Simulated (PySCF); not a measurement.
# revPBE/aug-cc-pVDZ run of C2H2O (ethenone)

What is the vertical ionisation energy of C2H2O (ethenone) at revPBE/aug-cc-pVDZ? 

The calculation is run with PySCF 2.14.0.

1 further run of the same task is left out (set aside as unsound or not needed).

**The experiment to reproduce.**

NIST CCCBDB quotes, for the gas: dipole moment 1.42 D.

The results are compared with them further down.

### 1 The structure to begin with

The species is C2H2O (5 atoms), meant as a singlet with charge 0. SMILES: `C=C=O`. Geometry: relaxed at PBE0-D4/def2-TZVP.

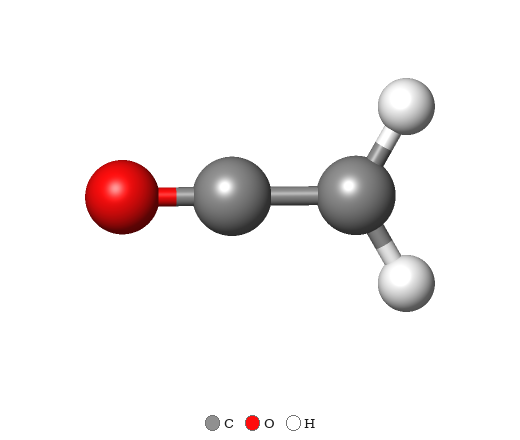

Viewed from a chosen angle; carbon grey, oxygen red, hydrogen white.

### 2 The energy at revPBE/aug-cc-pVDZ

The input, input.py:

```python
from pyscf import gto, dft

system = gto.M(
    atom='''
C   -0.361800   0.279000  -0.270700
C    0.535300  -0.429800   0.362500
O    1.329000  -1.057000   0.922700
H   -1.204100  -0.217300  -0.729100
H   -0.248500   1.351400  -0.326800
''',
    verbose=3,
    max_memory=1860,
    basis='aug-cc-pvdz',
    charge=0,
)

myscf = dft.RKS(system)
myscf.xc = 'revpbe'
myscf.grids.level = 5
myscf.conv_tol = 1e-10
myscf.kernel()
if not myscf.converged:
    myscf = myscf.newton().run(myscf.mo_coeff, myscf.mo_occ)

e_tot = myscf.e_tot
print(f'total energy: {e_tot:.8f} hartree')
```

Run with:

```bash
$ OMP_NUM_THREADS=1 python input.py
```

Log:

```text
converged SCF energy = -152.585351762165
total energy: -152.58535176 hartree
```

Run time: 9 s. Hardware: 1 thread of Arm Neoverse V2, shared host; peak memory 0.41 GiB.

### 3 The doublet cation

The input, input.py:

```python
from pyscf import gto, dft

mol = gto.M(
    atom=[
    ('C', (-0.361800, 0.279000, -0.270700)),
    ('C', (0.535300, -0.429800, 0.362500)),
    ('O', (1.329000, -1.057000, 0.922700)),
    ('H', (-1.204100, -0.217300, -0.729100)),
    ('H', (-0.248500, 1.351400, -0.326800)),
],
    max_memory=1860,
    spin=1,
    basis='aug-cc-pvdz',
    verbose=4,
    charge=1,
)

mf = dft.UKS(mol)
mf.xc = 'revpbe'
mf.conv_tol = 1e-10
mf.grids.level = 5
mf.kernel()
if not mf.converged:
    mf = mf.newton().run(mf.mo_coeff, mf.mo_occ)

etot = mf.e_tot
print('E = %.10f Eh' % etot)
```

Run with:

```bash
$ OMP_NUM_THREADS=1 python input.py
```

Log:

```text
PySCF version 2.14.0

[INPUT] num. atoms = 5
[INPUT] num. electrons = 21
[INPUT] charge = 1
[INPUT] spin (= nelec alpha-beta = 2S) = 1
[INPUT] symmetry False subgroup None
[INPUT] Mole.unit = angstrom
[INPUT] Symbol           X                Y                Z      unit          X                Y                Z       unit  Magmom
[INPUT]  1 C     -0.361800000000   0.279000000000  -0.270700000000 AA   -0.683702911868   0.527233588754  -0.511548861920 Bohr   0.0
[INPUT]  2 C      0.535300000000  -0.429800000000   0.362500000000 AA    1.011570394480  -0.812204288338   0.685025720155 Bohr   0.0
[INPUT]  3 O      1.329000000000  -1.057000000000   0.922700000000 AA    2.511446019547  -1.997440513665   1.743650295136 Bohr   0.0
[INPUT]  4 H     -1.204100000000  -0.217300000000  -0.729100000000 AA   -2.275419226589  -0.410637486868  -1.377799317420 Bohr   0.0
[INPUT]  5 H     -0.248500000000   1.351400000000  -0.326800000000 AA   -0.469596941954   2.553775884737  -0.617562497508 Bohr   0.0

nuclear repulsion = 58.7894940394175
number of shells = 34
number of NR pGTOs = 127
number of NR cGTOs = 87
basis = aug-cc-pvdz
ecp = {}

[... 85 lines left out ...]
converged SCF energy = -152.23190916174  <S^2> = 0.75490274  2S+1 = 2.0048967
E = -152.2319091617 Eh
```

Run time: 19 s. Hardware: 1 thread of Arm Neoverse V2, shared host; peak memory 0.43 GiB.

### 4 What came out

At revPBE/aug-cc-pVDZ:

```
                                          quantity          value
                       singlet C2H2O: total energy  -152.58535 Eh
                      singlet C2H2O: dipole moment         1.35 D
                        singlet C2H2O: HOMO energy       -5.81 eV
                        singlet C2H2O: LUMO energy       -2.03 eV
                      singlet C2H2O: HOMO–LUMO gap        3.78 eV
                      doublet cation: total energy  -152.23191 Eh
doublet cation: HOMO energy (highest over α and β)      -15.22 eV
 doublet cation: LUMO energy (lowest over α and β)      -13.42 eV
                              doublet cation: ⟨S²⟩          0.755
vertical ionisation energy (to the doublet cation)       9.618 eV
```

In words: Removing an electron at fixed nuclei costs 9.62 eV (222 kcal/mol). The negative HOMO energy of the first species, 5.81 eV, lies 3.81 eV below that difference. Mulliken charges (singlet C2H2O) run from -0.33 on H4 to +0.60 on C1; in a basis this large or diffuse they mean little. At revPBE/aug-cc-pVDZ: The measured dipole moment is 1.42 D (NIST CCCBDB); the computed value is 0.07 D (5 %) too low. Mulliken charges (doublet cation) run from -0.16 on H4 to +0.80 on C1; in a basis this large or diffuse they mean little.
